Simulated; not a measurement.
# λ, α²F and ρ(T) of YbAl3 (Pm-3m), part 2 of 3

Wanted: the electron–phonon coupling λ, α²F(ω) and the phonon-limited resistivity of YbAl3 (Pm-3m), on meshes from cheap to dear.

DFT PBEsol, scalar-relativistic, plane waves, PAW.

So far. Step 2 (Relaxing cell and atoms): The largest force is now zero by symmetry and the largest stress component 0.037 GPa, small enough for phonons. The relaxed cell has a = 4.179 Å (conventional setting).

**3. Lattice stability: q 2×2×2, k 4×4×4**

Before any scattering is computed, the phonons show whether the structure is a minimum.

Contents of input.yaml:

```yaml
crystal:
  lattice:
    - [4.1794522304, 0.0, 0.0]
    - [0.0, 4.1794522304, 0.0]
    - [0.0, 0.0, 4.1794522304]
  atoms:
    - { symbol: Yb, position: [0.0, 0.0, 0.0] }
    - { symbol: Al, position: [0.0, 0.5, 0.5] }
    - { symbol: Al, position: [0.5, 0.5, 0.0] }
    - { symbol: Al, position: [0.5, 0.0, 0.5] }
kpoints:
  mp_grid: { grid: [4, 4, 4] }
hamiltonian:
  xc: pbesol
scf:
  occupations: { method: methfessel_paxton, width: 0.2 }
output:
  eigenvalues: true
phonons:
  method: dfpt
  qmesh: [2, 2, 2]
  temperatures: { t_max: 1000, t_step: 50 }
  qpath:
    path:
      - [[0.0, 0.0, 0.0], [0.0, 0.5, 0.0], [0.5, 0.5, 0.0], [0.0, 0.0, 0.0], [0.5, 0.5, 0.5], [0.0, 0.5, 0.0]]
      - [[0.5, 0.5, 0.5], [0.5, 0.5, 0.0]]
    npoints: 10
```

The run is started by

```sh
dft run input.yaml --threads 4 --pin off --max-ram 10240MiB --backend cpu --events-out ev --progress --plain --runs-dir out
```

Numbers of over 12 decimals in the logs are rounded to 6 here.

What it wrote:

```text
[...]
Crystal: 4 atoms, lattice volume = 73.006 Å³
Basis set: ecut = 420 eV, 1365 PW (Γ), exchange–correlation on 60×60×60 points (8 copies of the dense FFT grid, shifted against one another)
Bands: 21, of which v1, the nominal top of the filled ones, is band 17 counted from 1 (16 counted from 0)
Symmetry: 48 space group operations
k-points: 10 of 64
[...]
SCF iter   1: F=—  HF=-15252.630527 eV  |F-HF|=—  |Δ(HF+E_count)|=         —  Δρ=1.72e-1  dr2=1.87e1  ethr=3.10e-3  ⟨swp⟩=5.6  Hψ=1008  notcnv=0
[...]
SCF iter  14: F=-15251.638454 eV  HF=-15251.638454 eV  |F-HF|=1.82e-12  |Δ(HF+E_count)|=  1.46e-11  S|Δr|=    0.00e0  Δρ=1.82e-8  dr2=1.86e-13  ethr=1.00e-12  ⟨swp⟩=5.7  Hψ=946  notcnv=0
SCF 1 converged in 14 iterations: F = -15251.638454 eV  dr2 = 1.86e-13
[...]
phonons: the bands overlap, so this run is a metal and interpolates without the dipole-dipole term. If the crystal is really an insulator or semiconductor, its LO-TO splitting is missing
NSCF: frozen V_eff on 10 k-points
WARN: eigensolver did not converge in 2 slots of this pass, the one above among them; of largest residual over every band (k=3): 1 band(s) unlocked (lowest unlocked band 20, counted from 0; max residual 2.51e-4 eV among the unlocked bands, 2.51e-4 eV over every band); of lowest unlocked band (k=3): band 20
[...]
DFPT response loops at q = (0, 0, 0) (fractional): preconditioner auto → Kerker (q_TF=auto, 2.390 Å⁻¹) (partly filled bands, converged f_vac=0.000); β = 1.00, the filter's whole step (`scf.mixing.beta` (0.50) is not read by the response loops under this deck's `scf.mixing.preconditioner`; to damp them name `kerker` or `kerker_dos`, under which they read `scf.mixing.beta`, and type it under 1.00, their step now; both keys bind the ground state too); Broyden in place of MSR1
[...]
SCF converged after 14 iterations
Stability not checked: this state was not tested for a lower state beside it, because cold or Methfessel-Paxton smearing, or corrected tetrahedra, fill the levels in a way that the test cannot read (fill_not_monotonic; see scf.lower_state_search)
Free energy (F): -15251.638454 eV
[...]
Internal energy: -15251.734710 eV  (E = F + TS)
E sigma→0 (E₀):  -15251.662518 eV
Entropy (-TS):   0.096256 eV (24.064 meV/atom)
Fermi energy:    10.176995 eV
Step filling:    the computed levels leave a gap of 0.1249 eV = 0.6 smearing widths at the electron count; against every level under it full and every level over it empty, smearing changes F+E_penalty+E_count by +43.764 meV and its σ→0 estimate by +19.700 meV
[...]
--- Band table (eV; the first three rows and the last of 10) ---
  k-point 0: bands = [... 13 lower, 9.9749, 10.1802, 10.1802, 10.1802, 11.9062, 13.0317, 13.0317, 13.0317]
  k-point 1: bands = [... 13 lower, 9.9636, 10.0748, 10.0748, 10.6182, 12.3462, 12.3462, 12.9810, 13.3393]
  k-point 2: bands = [... 13 lower, 9.9530, 9.9772, 9.9772, 11.3987, 12.1058, 12.1058, 12.3350, 13.7396]
  k-point 9: bands = [... 13 lower, 9.9585, 9.9800, 9.9800, 9.9800, 10.0427, 11.5724, 15.6529, 15.6529]
--- Phonons (Γ-DFPT): 3 representative perturbations + reference (Σ response iterations 9) ---
  ASR residual: 1.764e-5 → 0.000e0 eV/Å²; symmetrization residual: 1.797e-6 eV/Å²
  ASR residual per site (eV/Å²): 1.00e-5 1.76e-5 1.76e-5 1.76e-5
  Γ frequencies (cm⁻¹): 0.00 0.00 0.00 182.61 182.61 182.61 240.51 240.51 240.51 269.81 269.81 269.81
--- Phonons (arbitrary-q DFPT): 4 irreducible q on the 2×2×2 mesh ---
  q = [0.0000, 0.0000, 0.0000] (star 1, of the zone-centre solve; hermiticity 3.69e-7, symmetrization 1.62e-12): -0.00 -0.00 0.00 182.61 182.61 182.61 240.51 240.51 240.51 269.81 269.81 269.81
  q = [0.0000, 0.0000, -0.5000] (star 3, 7 solved perturbations in 171 linear systems a pass and spin channel, the states on 27 of 64 k-point pairs; hermiticity 4.57e-7, symmetrization 1.27e-12): 106.48 106.48 127.22 170.87 170.87 202.76 239.84 253.06 253.06 260.44 260.44 264.80
[...]
sum rule: each row above includes the acoustic sum rule's correction from the zone centre's row sums; it moved no ω² by more than (0.42 cm⁻¹)²
  mesh force constants: q→R imaginary residual 1.13e-17; ASR residual 1.764e-5 → 0.000e0 eV/Å²; symmetrization residual 8.882e-15 eV/Å²
  interpolated dispersion: 62 rows × 12 modes
  density of states and harmonic sums: on the 16×16×16 q-mesh, interpolated from the force constants of a 2×2×2 supercell (no non-analytic term)
  largest difference from the sums on the solved wave vectors: F 8.31e-2 eV, S 1.15e-4 and C_V 3.23e-5 eV/K
  zero-point energy: 0.149060 eV/cell   skipped modes (ω ≤ 0): 3   left out of the sums: 6.10e-5 of the cell's modes: C_V's classical limit lies that fraction below 3 k_B per atom; for a crystal, a wire or a layer, F and S can be off by more, and a phonons.interpolated_qmesh denser along its periods is the remedy for the sampling
```

It took 21 s on 4 threads of Arm Neoverse V2, shared host; peak memory 0.51 GiB.

In the SCF lines HF is the Harris–Foulkes energy and dr2 the Hartree energy of the density residual, in eV; the loop may stop once dr2 is under the threshold and the program's other checks hold. Hψ counts applications of the Hamiltonian.

This step gave:

```yaml
zero_point_energy: 0.1491 eV/cell
share_of_imaginary_modes_in_the_plain_interpolation_between_solved_wavevectors: 0
highest_frequency_solved_or_plainly_interpolated: 291.3 cm⁻¹
debye_temperature_second_moment: 393 K
```

Solved on the 2×2×2 mesh alone; all other wavevectors are interpolated. The phonon branches at the labelled points (cm⁻¹):

| point | branch 1 | branch 2 | branch 3 | branch 4 | branch 9 | branch 10 | branch 11 | branch 12 |
| --- | --- | --- | --- | --- | --- | --- | --- | --- |
| Γ | 0 | 0 | 0 | 183 | 240 | 270 | 270 | 270 |
| X | 106 | 106 | 127 | 171 | 253 | 260 | 260 | 265 |
| M | 109 | 109 | 131 | 147 | 248 | 266 | 266 | 291 |
| Γ | 0 | 0 | 0 | 183 | 240 | 270 | 270 | 270 |
| R | 88 | 88 | 88 | 129 | 278 | 288 | 288 | 288 |
| X | 106 | 106 | 127 | 171 | 253 | 260 | 260 | 265 |
| jump to R | 88 | 88 | 88 | 129 | 278 | 288 | 288 | 288 |
| M | 109 | 109 | 131 | 147 | 248 | 266 | 266 | 291 |

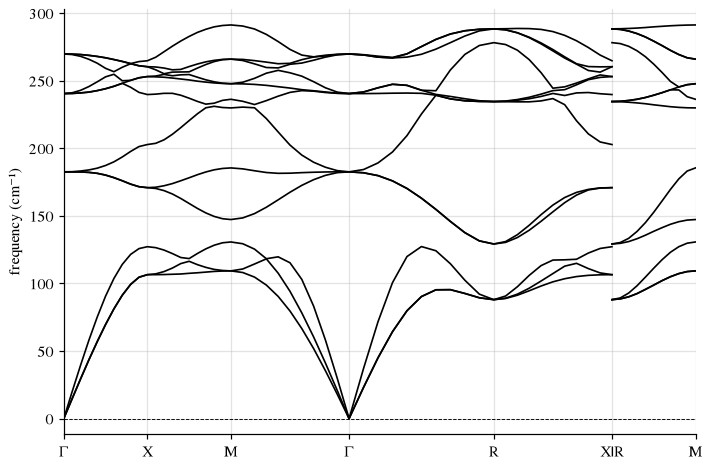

Phonon branches along the path.

Lowest modes at the softest wavevector of the mesh. The modes at q = (0.500, 0.500, 0.500) (shares of kinetic energy by element, %):

| mode | frequency (cm⁻¹) | Yb % | Al % |
| --- | --- | --- | --- |
| 1 | 88.0 | 91 | 9 |
| 2 | 88.0 | 91 | 9 |
| 3 | 88.0 | 91 | 9 |
| 4 | 129.2 | 0 | 100 |
| 5 | 129.2 | 0 | 100 |
| 6 | 234.6 | 0 | 100 |

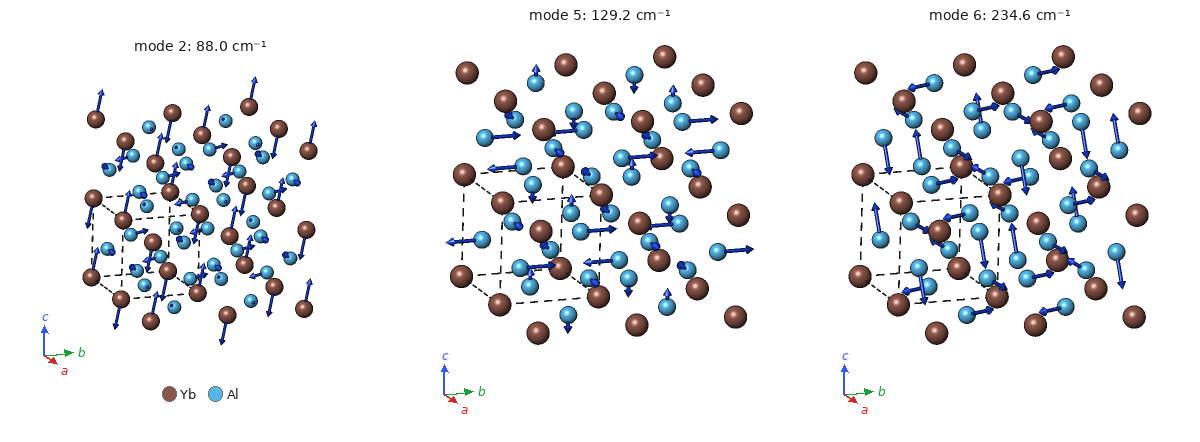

Displacement patterns of modes 2, 5 and 6 at q = (0.500, 0.500, 0.500); arrows are exaggerated. 2×2×2 cells are drawn. Some periodic images of atoms are drawn too.

Among the solved wavevectors the lowest mode, translations apart, is 88 cm⁻¹, so these are real on this k mesh.

**4. Resistivity: q 2×2×2, k 4×4×4, scattering 8×8×8**

The cheapest meshes give a first estimate and the cost of a run.

Changes to input.yaml since step 3:

```diff
@@ -27 +27,6 @@
     npoints: 10
+  electrical_resistivity:
+    mesh: [8, 8, 8]
+    temperatures: [20.0, 50.0, 77.0, 100.0, 150.0, 200.0, 300.0, 400.0, 600.0, 800.0]
+  superconductivity: { mesh: [8, 8, 8], eliashberg_equations: false }
+  electron_occupations: "off"
```

What it wrote:

```text
[...]
Crystal: 4 atoms, lattice volume = 73.006 Å³
Basis set: ecut = 420 eV, 1365 PW (Γ), exchange–correlation on 60×60×60 points (8 copies of the dense FFT grid, shifted against one another)
Bands: 21, of which v1, the nominal top of the filled ones, is band 17 counted from 1 (16 counted from 0)
Symmetry: 48 space group operations
k-points: 10 of 64
[...]
SCF iter   1: F=—  HF=-15252.630527 eV  |F-HF|=—  |Δ(HF+E_count)|=         —  Δρ=1.72e-1  dr2=1.87e1  ethr=3.10e-3  ⟨swp⟩=5.6  Hψ=1008  notcnv=0
[...]
SCF iter  14: F=-15251.638454 eV  HF=-15251.638454 eV  |F-HF|=1.82e-12  |Δ(HF+E_count)|=  1.46e-11  S|Δr|=    0.00e0  Δρ=1.82e-8  dr2=1.86e-13  ethr=1.00e-12  ⟨swp⟩=5.7  Hψ=946  notcnv=0
SCF 1 converged in 14 iterations: F = -15251.638454 eV  dr2 = 1.86e-13
[...]
SCF iter   1: F=—  HF=-15252.630527 eV  |F-HF|=—  |Δ(HF+E_count)|=         —  Δρ=1.72e-1  dr2=1.87e1  ethr=3.10e-3  ⟨swp⟩=5.6  Hψ=1008  notcnv=0
[...]
SCF iter  14: F=-15251.638454 eV  HF=-15251.638454 eV  |F-HF|=3.64e-12  |Δ(HF+E_count)|=  1.09e-11  S|Δr|=    0.00e0  Δρ=1.81e-8  dr2=1.86e-13  ethr=1.00e-12  ⟨swp⟩=3.0  Hψ=510  notcnv=0
SCF 2 converged in 14 iterations: F = -15251.638454 eV  dr2 = 1.86e-13
[...]
SCF converged after 14 iterations
[...]
Free energy (F): -15251.638454 eV
[...]
Internal energy: -15251.734710 eV  (E = F + TS)
E sigma→0 (E₀):  -15251.662518 eV
Entropy (-TS):   0.096256 eV (24.064 meV/atom)
Fermi energy:    10.176995 eV
[...]
--- Band table (eV; the first three rows and the last of 10) ---
  k-point 0: bands = [... 13 lower, 9.9749, 10.1802, 10.1802, 10.1802, 11.9062, 13.0317, 13.0317, 13.0317]
  k-point 1: bands = [... 13 lower, 9.9636, 10.0748, 10.0748, 10.6182, 12.3462, 12.3462, 12.9810, 13.3393]
  k-point 2: bands = [... 13 lower, 9.9530, 9.9772, 9.9772, 11.3987, 12.1058, 12.1058, 12.3350, 13.7396]
  k-point 9: bands = [... 13 lower, 9.9585, 9.9800, 9.9800, 9.9800, 10.0427, 11.5724, 15.6529, 15.6529]
[...]
ASR residual: 1.598e-5 → 0.000e0 eV/Å²; symmetrization residual: 1.512e-7 eV/Å²
  ASR residual per site (eV/Å²): 6.27e-6 1.60e-5 1.60e-5 1.60e-5
[...]
--- Phonons (arbitrary-q DFPT): 4 irreducible q on the 2×2×2 mesh ---
[...]
interpolated dispersion: 62 rows × 12 modes
[...]
--- Electrical resistivity: potentials and phonons of a 2×2×2 supercell ---
  scattering by harmonic phonons alone, with no dipole-dipole term; scattering by other electrons, impurities, surfaces and spin disorder is left out, and so is spin–orbit coupling
  the resistivity is that of a variational response, whose dependence on the energy is improved iteratively
  at the Fermi level of each mesh (of a tensor a third of its trace):
           mesh   spin    states/(eV spin)  plasma energy (eV)         λ      λ_tr    ħω_log (meV)
          8×8×8                     4.4096              4.3860    0.8947    1.0537          24.883
          4×4×4                    28.3088              3.2594    5.5622    7.3628          29.383
  resistivity on the deck's mesh, µΩ·cm:
     T (K)       trace/3  mesh converged            xx            yy            zz    lowest order   relaxation time
     20.00     5.4912e-3              no     5.4912e-3     5.4912e-3     5.4912e-3       3.6659e-2         7.2607e-3
     50.00     2.8797e-1              no     2.8797e-1     2.8797e-1     2.8797e-1       6.1438e-1         2.8538e-1
     77.00      1.0244e0              no      1.0244e0      1.0244e0      1.0244e0        1.5442e0         9.6408e-1
    100.00      1.8666e0              no      1.8666e0      1.8666e0      1.8666e0        2.4808e0          1.7533e0
    150.00      3.8802e0              no      3.8802e0      3.8802e0      3.8802e0        4.5873e0          3.6888e0
    200.00      5.7984e0              no      5.7984e0      5.7984e0      5.7984e0        6.6069e0          5.5506e0
    300.00      9.3819e0              no      9.3819e0      9.3819e0      9.3819e0        1.0417e1          9.0266e0
    400.00      1.2781e1              no      1.2781e1      1.2781e1      1.2781e1        1.4115e1          1.2318e1
    600.00      1.9478e1              no      1.9478e1      1.9478e1      1.9478e1        2.1440e1          1.8833e1
    800.00      2.5977e1              no      2.5977e1      2.5977e1      2.5977e1        2.8539e1          2.5211e1
  mean free path at 20 K (of a tensor a third of its trace): 33018 nm by what each carries, 27490 by the Fermi surface alone
  Hall coefficient in a weak field at 20 K (a third of the trace): -2.593e-10 m³/C (how far it moves between the two finest meshes is not known); by each state's relaxation time: -4.401e-11 m³/C; by a constant relaxation time: -2.093e-10 m³/C
[...]
the resistivity times a path that all electrons share, by the Fermi surface of the deck's mesh alone (a third of the trace): 1.510e-15 Ω·m²
  not converged in the mesh (λ; λ_tr; the resistivity at 20 K by 18.51 %; the resistivity at 50 K by 14.46 %; the resistivity at 77 K by 23.36 %; the resistivity at 100 K by 31.88 %; the resistivity at 150 K by 44.65 %; the resistivity at 200 K by 45.89 %; the resistivity at 300 K by 53.32 %; the resistivity at 400 K by 52.20 %; the resistivity at 600 K by 51.33 %; the resistivity at 800 K by 51.38 %): between neighb [...]
  vibrations of 8 cells: unjudged by the run; compare a larger repeat
  the changes of the potential over all sites missed a rigid shift's by 0.00 % (the site terms' by 0.01 %)
  between the force constants' wavevectors the phonons are obtained by Fourier interpolation alone: phonons.electron_occupations is off
--- Superconductivity: potentials and phonons of a 2×2×2 supercell ---
  pairing by harmonic phonons, in the closed forms alone; spin fluctuations are left out, and so is spin–orbit coupling
           mesh         λ    ħω_log (meV)  μ* declared at (meV)
          8×8×8    0.8947          24.883               27.650
          4×4×4    5.5622          29.383               29.705
  λ by the species' shares of the modes' patterns: Yb 0.1198, Al 0.7748
  transition temperature on the deck's mesh (K), isotropic and anisotropic, restricted to the Fermi surface (FSR) and over the full bandwidth (FBW), and the last with the density of states resolved in a narrower window:
        μ*   McMillan   Allen–Dynes      iso. FSR      iso. FBW    aniso. FSR    aniso. FBW  narrow window
      0.08     18.638        19.684             -             -             -             -              -
      0.10     16.737        17.593             -             -             -             -              -
      0.12     14.888        15.586             -             -             -             -              -
      0.13     13.986        14.616             -             -             -             -              -
      0.14     13.102        13.668             -             -             -             -              -
      0.16     11.389        11.844             -             -             -             -              -
      0.20      8.229         8.514             -             -             -             -              -
  not judged without the Eliashberg equations: between neighbouring meshes, the two finest first, λ moves by 521.71 %
  vibrations of 8 cells: unjudged by the run; compare a larger repeat
[...]
```

Wall time 66 s (4 threads); peak memory 1.2 GiB; 3.9 min of CPU time.

Numbers from this step:

```
resistivity at 300 K                 : 9.382 μΩ cm
coupling constant λ                  : 0.8947
density of states at the Fermi level : 4.41 states/eV a spin and cell
log mean phonon energy ħω_log        : 24.88 meV
transport coupling constant λ_tr     : 1.054, 1.054, 1.054 (xx, yy, zz)
Drude plasma energy                  : 4.386, 4.386, 4.386 eV (xx, yy, zz)
resistivity times mean free path     : 15.1, 15.1, 15.1 × 10⁻¹⁶ Ω m² (xx, yy, zz)
second-moment phonon energy ħω₂      : 27.65 meV
```

Some points of the scattering mesh along the symmetry lines, up to three branches each (those of largest λ), at most 39 rows; the frequencies are those of the scattering step, which can differ from the solved and plainly interpolated ones; single rows converge slowly. Mode couplings:

| q1 | q2 | q3 | branch | ħω (meV) | λ_q | half width (meV) |
| --- | --- | --- | --- | --- | --- | --- |
| 0.125 | 0.5 | 0 | 3 | 15.31 | 0.00236 | 0.00766 |
| 0.125 | 0.5 | 0 | 8 | 31.29 | 0.00215 | 0.0292 |
| 0.125 | 0.5 | 0 | 9 | 31.51 | 0.00213 | 0.0294 |
| 0.25 | 0.25 | 0 | 1 | 9.87 | 0.0271 | 0.0365 |
| 0.25 | 0.25 | 0 | 6 | 25.1 | 0.0558 | 0.487 |
| 0.25 | 0.25 | 0 | 11 | 32.6 | 0.0194 | 0.286 |
| 0.375 | 0.375 | 0.375 | 4 | 17.56 | 0.0354 | 0.151 |
| 0.375 | 0.375 | 0.375 | 9 | 32.78 | 0.0713 | 1.06 |
| 0.375 | 0.375 | 0.375 | 10 | 34.8 | 0.0661 | 1.11 |
| 0 | 0.5 | 0 | 3 | 15.77 | 0.00261 | 0.00898 |
| 0 | 0.5 | 0 | 7 | 29.74 | 0.0019 | 0.0233 |
| 0 | 0.5 | 0 | 12 | 32.83 | 0.00258 | 0.0385 |
| 0.5 | 0.5 | 0 | 7 | 29.3 | 77.7 | 924 |
| 0.5 | 0.5 | 0 | 8 | 30.73 | 4.39 | 57.4 |
| 0.5 | 0.5 | 0 | 12 | 36.11 | 5.7 | 103 |

Some states were left unconverged by the eigensolver. By its own test the run is not converged in the mesh. λ = 0.895 and 9.38 μΩ cm at 300 K. The run's own test puts 53 % between its two finest meshes on the component of the resistivity at 300 K that moves most, so it is not converged. By the run's own test λ moves by 522 % between its two finest scattering meshes.

**5. Coupling and resistivity: q 2×2×2, k 6×6×6, scattering 8×8×8**

The next rung changes the k mesh of the density and its response; the phonon self-energy between the q points, now taken in.

Changes to input.yaml since step 4:

```diff
@@ -11,3 +11,3 @@
 kpoints:
-  mp_grid: { grid: [4, 4, 4] }
+  mp_grid: { grid: [6, 6, 6] }
 hamiltonian:
@@ -30,3 +30,2 @@
     temperatures: [20.0, 50.0, 77.0, 100.0, 150.0, 200.0, 300.0, 400.0, 600.0, 800.0]
-  superconductivity: { mesh: [8, 8, 8], eliashberg_equations: false }
-  electron_occupations: "off"
+  superconductivity: { mesh: [8, 8, 8] }
```

What it wrote:

```text
[...]
Crystal: 4 atoms, lattice volume = 73.006 Å³
Basis set: ecut = 420 eV, 1365 PW (Γ), exchange–correlation on 60×60×60 points (8 copies of the dense FFT grid, shifted against one another)
Bands: 21, of which v1, the nominal top of the filled ones, is band 17 counted from 1 (16 counted from 0)
Symmetry: 48 space group operations
k-points: 20 of 216
[...]
not converged in the mesh (λ, the transition temperature): between neighbouring meshes, the two finest first, λ moves by 4500.23 % and the anisotropic transition temperature over the full bandwidth at μ* = 0.13 by (not known); converged means that the two finest part by at most 2.00 % and 5.00 %
  vibrations of 8 cells: unjudged by the run; compare a larger repeat
[...]
[key lines of the parts left out:]
SCF converged after 12 iterations
Free energy (F): -15251.635987 eV
Fermi energy:    10.184719 eV
```

The job ended after 2.5 min (4 threads; peak memory 3 GiB; 9.2 min of CPU time).

Numbers from this step:

```
zero point energy                                 : 0.1481 eV/cell
highest frequency, solved or plainly interpolated : 288.4 cm⁻¹
Debye temperature (second moment)                 : 390 K
resistivity at 300 K                              : 9.879 μΩ cm
coupling constant λ                               : 0.1292
density of states at the Fermi level              : 0.9243 states/eV a spin and cell
log mean phonon energy ħω_log                     : 20.36 meV
transport coupling constant λ_tr                  : 0.1636, 0.1636, 0.1636 (xx, yy, zz)
Drude plasma energy                               : 4.43, 4.43, 4.43 eV (xx, yy, zz)
second-moment phonon energy ħω₂                   : 24.16 meV
```

Some states were left unconverged by the eigensolver. By its own test the run is not converged in the mesh. λ = 0.129 and 9.88 μΩ cm at 300 K, against 0.895 and 9.38 in the run with q 2×2×2, k 4×4×4, scattering 8×8×8 (-85.6 % and +5.3 %). The run's own test puts 55 % between its two finest meshes on the component of the resistivity at 300 K that moves most, more than that change; on the next coarser mesh the mean ρ changes by +6.5 % between the two runs, against +5.3 % on the finest. By the run's own test λ moves by 4500 % between its two finest scattering meshes.

(Continued in part 3 of 3.)

[Logs are printed without paths, hosts, clocks, repeated set-up lines and the standing remarks that a program may print on its own settings, such as how far it seeks lower states.]

[Hosts, paths, dates, database ids (printed as entryN), source tags and the programs' standing remarks are cut or masked in the printed files.]
